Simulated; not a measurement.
# How far exchange reaches in MnO

Manganosite (MnO) in the cubic space group Fm3̄m, with a = 4.446 Å. The couplings belong to the antiferromagnetic state, computed with PBE+U (a plane-wave cutoff of 420 eV and 10 × 10 × 5 k-points for the magnetic cell of 4 atoms), with U = 3.2 eV on Mn d; the moments are 4.21 μB on Mn, counted near the atoms alone. They come from small turns of the moments, whose directions were held while everything else could respond. J is defined by E = −Σ J(ij) e(i)·e(j), with unit vectors along the moments and each pair counted twice, so positive values favour parallel moments.

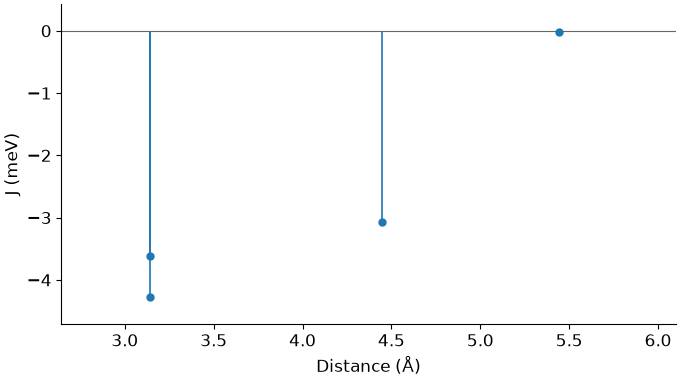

The strongest couplings join Mn–Mn pairs 3.14 Å apart (12 neighbours); they aren't all alike and run from −4.28 to −3.61 meV. The next strongest, −3.08 meV at 4.45 Å, favours antiparallel moments. No pair farther apart than 4.45 Å has more than a tenth of the largest coupling. Not all pairs are satisfied: 34 % of the summed |J| works against the order that the crystal takes in this run. As a check, the couplings were set against total energies of other collinear orders: the costlier of the two lies 90.3 meV a magnetic atom above this state in self-consistent runs, and 90.1 meV by the couplings. The measured Néel temperature is about 118 K (arXiv:1410.6377).

Measured cost of the runs behind these results (PBE+U, spin-polarised, MnO, cutoff 420 eV), all on 2 threads of Arm Neoverse V2, shared host:

| run | atoms | k-mesh | wall time |
| --- | --- | --- | --- |
| SCF | 2 | 10×10×10 | 1.3 s |
| SCF | 4 | 10×5×10 | 2.4 s |
| SCF, exchange couplings and bands, from a saved state | 4 | 10×10×5 | 24 min |

Each time is that of one step. Some steps read the files of earlier runs, which need not all be listed here.
